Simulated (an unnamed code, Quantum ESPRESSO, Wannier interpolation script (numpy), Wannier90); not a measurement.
# Nb: intrinsic spin Hall effect, part 3 of 3

Aim: the intrinsic spin Hall conductivity of Nb and its change with filling.

Quantum ESPRESSO and Wannier90; PBE, plane waves, spinors with spin–orbit coupling; Wannier interpolation.

So far. Step 9 (Sums over the zone): The model follows the run's bands within 1.5 eV of the Fermi energy to 18 meV r.m.s. and 63 meV at worst, inside the 50 and 400 meV that were set as limits. Step 9 (Sums over the zone): On the meshes from coarse to fine the spin Hall component z:xy at 100 K reads -72, -71 and -71 (hbar/e) S/cm. The last step changes it by under 1 %, so at the Fermi energy the sum has settled for this model.

The database entry behind the starting cell differs from later determinations by our own check (about 0.8 % long, hydrogen-cycled sample), so it need not match the best structure at ambient conditions.

### Step 10. Spin Hall conductivity by postw90

Level of this step: PBE plane-wave DFT on spinors with spin-orbit coupling, PseudoDojo norm-conserving fully relativistic potentials; Wannier interpolation, rigid bands, intrinsic parts (Wannier90).

postw90 gives one component by its own formula, as a check of size and sign.

File w.win:

```
(the same file with)
berry = true
berry_task = shc
shc_method = qiao
berry_kmesh = 24 24 24
shc_alpha = 1
shc_beta = 2
shc_gamma = 3
kubo_adpt_smr = false
kubo_smr_fixed_en_width = 0.05
fermi_energy_min = 16.5265
fermi_energy_max = 18.5265
fermi_energy_step = 0.1
```

The run is started by

```sh
$ OMP_NUM_THREADS=1 mpirun -n 2 postw90.x w > shc.out
```

Output:

```text
[excerpt: banners, tables of k-points and intermediate centres left out]
                                    SYSTEM
                                    ------
                              Lattice Vectors (Ang)
                    a_1    -1.663950   1.663950   1.663950
                    a_2     1.663950  -1.663950   1.663950
                    a_3     1.663950   1.663950  -1.663950
                   Unit Cell Volume:      18.42811  (Ang^3)
                        Reciprocal-Space Vectors (Ang^-1)
                    b_1     0.000000   1.888033   1.888033
                    b_2     1.888033   0.000000   1.888033
                    b_3     1.888033   1.888033   0.000000
 *----------------------------------------------------------------------------*
 |   Site       Fractional Coordinate          Cartesian Coordinate (Ang)     |
 +----------------------------------------------------------------------------+
 | nb   1   0.00000   0.00000   0.00000   |    0.00000   0.00000   0.00000    |
 *----------------------------------------------------------------------------*
 *-------------------------------- POSTW90 -----------------------------------*
 |  Number of Wannier Functions               :                18             |
 |  Number of electrons per state             :                 1             |
 |  Scissor shift applied to conduction bands :             0.000             |
 |  Number of valence bands                   :       not defined             |
 |  Fermi energy     :      21 steps from   16.526 to   18.526 eV             |
 |  Output verbosity (1=low, 5=high)          :                 1             |
 |  Timing Level (1=low, 5=high)              :                 1             |
 |  Optimisation (0=memory, 3=speed)          :                 3             |
[... cut ...]
 +----------------------------------------------------------------------------+
 | Completeness relation is fully satisfied [Eq. (B1), PRB 56, 12847 (1997)]  |
 +----------------------------------------------------------------------------+
 |                  b_k Vectors (Ang^-1) and Weights (Ang^2)                  |
 |                  ----------------------------------------                  |
 |            No.         b_k(x)      b_k(y)      b_k(z)        w_b           |
 |            ---        --------------------------------     --------        |
 +----------------------------------------------------------------------------+
 |                           b_k Directions (Ang^-1)                          |
 |                           -----------------------                          |
 |            No.           x           y           z                         |
 |            ---        --------------------------------                     |
 +----------------------------------------------------------------------------+
 Reading restart information from file w.chk :
 written on   at 19:41:14 ... done
 Reading overlaps from w.mmn in get_AA_R
 Reading spin matrices from w.spn in get_SS_R : Created
 Reading spin matrices from w.spn in get_SHC_R : Created
 Reading overlaps from w.mmn in get_SHC_R
 Properties calculated in module  b e r r y
   * Spin Hall Conductivity
     Qiao's SHC (Phys.Rev.B 98.214402)
     Fermi energy scan
 Calculation started
 Interpolation grid: 24 24 24
 Using fixed smearing
       fixed smearing width    0.050 eV
 Output data files related to Spin Hall conductivity:
   * w-shc-fermiscan.dat
 All done: postw90 exiting
```

Hardware: 2 MPI ranks of Arm Neoverse V1, shared host.

T = 0 K, mesh [24, 24, 24]. The spin Hall conductivity, z:xy by shift of the Fermi energy, zero at the Fermi energy typed for the model:

```tsv
shift of the Fermi energy (eV)	spin Hall conductivity, z:xy ((hbar/e) S/cm)
-1.000	-141
-0.900	-263
-0.800	-535
-0.700	-246
-0.600	-249
-0.500	-252
-0.400	-1380
-0.300	-98
-0.200	-212
-0.100	-86.7
0.000	-65
0.100	-130
0.200	-200
0.300	-240
0.400	-310
0.500	-281
0.600	-306
0.700	-324
0.800	-337
0.900	-258
1.000	-268
```

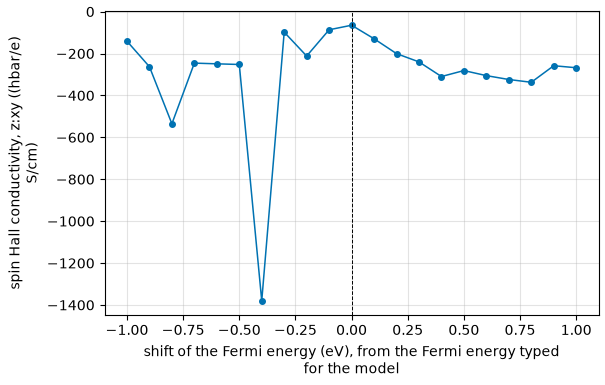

Spin Hall conductivity, z:xy against shift of the Fermi energy.

The scan is centred on the Fermi energy typed for the model. At zero temperature and on this coarse mesh it is a rough check: at zero shift it gives -65, and the dense sum at 100 K gave -71 for this component. The two also damp close pairs of states differently (0.05 and 0.02 eV), which matters where spin–orbit splittings are that small.

### Step 11. Size in conductance quanta

The volume an atom is 18.43 Å³, and its cube root, d = 2.64 Å, serves as a length scale. One conductance quantum over that length gives (e²/h)/d = 3.874×10⁻⁵ S / 2.64×10⁻⁸ cm = 1467 S/cm. The computed -71 (ħ/e) × S/cm is -0.05 of that. For a sample with a resistivity of 50 μΩ cm (σ = 2×10⁴ S/cm, a value assumed for the example) the spin Hall angle, θ = (2e/ħ) σ_s/σ, would be 2 × -71/20000 = -0.71 %; authors who leave out the factor 2 quote half of that.

### Step 12. Results

```
spin Hall conductivity z:xy (spin:current,field) at 100 K                       : -71 (hbar/e) S/cm
orbital Hall conductivity z:xy at 100 K, atom-centred L of all projected shells : 4414 (hbar/e) S/cm
Wannier functions                                                               : 18, miss along the path 18 meV r.m.s. near the Fermi energy
```

What this shows: The spin Hall conductivity z:xy is -71 (hbar/e) S/cm, a small value. Only the intrinsic part is computed; wherever there are carriers, scattering adds side-jump and skew parts of either sign.

[Logs and program files are shortened in this print: banners, set-up blocks, solver, clock and traceback lines can be left out without a mark of their own.]

[Logs are printed without paths, hosts, clocks, repeated set-up lines and the standing remarks that a program may print on its own settings, such as how far it seeks lower states.]

[Hosts, paths, dates, database ids (printed as entryN), source tags and the programs' standing remarks are cut or masked in the printed files.]

[Where a cell is said to come from a database of computed structures, the database is the Materials Project.]

[Lattice constants of own cells that a recipe calls measured were typed without a cited source.]

[This study's Quantum ESPRESSO runs used version 7.5.]
